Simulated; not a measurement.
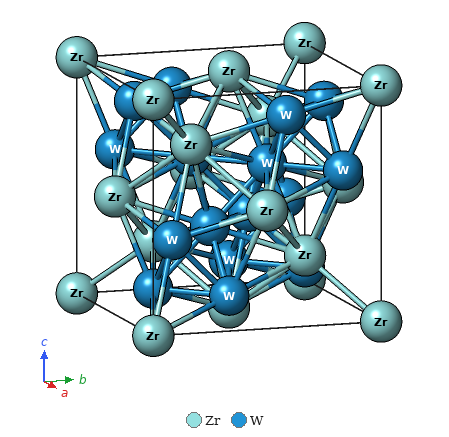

View slightly off an axis, drawn as a ball-and-stick model. The edges of the conventional unit cell are marked.

Size of the cell: a = 7.654 Å, b = 7.654 Å, c = 7.654 Å, α = 90.00°, β = 90.00°, γ = 90.00°.

The composition is ZrW$_{2}$.

### State the lattice type.

Face-centred cubic.

### Name the space group.

Fd-3m (No. 227), with Zr on 8a and W on 16d.

### What structure family is shown?

Cubic Laves phase (C15, MgCu₂ type).

### What is W bonded to?

Six Zr and six W (about 3.2 Å to Zr, 2.7 Å to W).

### How far does the bonding extend?

The bonds build a three-dimensional framework.

It goes back to a structure as deposited in the Crystallography Open Database. Earlier steps of the study, as a rule a relaxation of our own, may have changed the cell and positions, so they can lie some per cent off the listed ones. A calculation with the program used it as input.

Timing: the PBE single point behind this (12 atoms in its input) took 82 s of wall time on one thread of Intel Xeon at 2.5 GHz (Skylake/Cascade Lake), with a peak memory of 0.81 GiB. The host was shared, and the program was a development build.
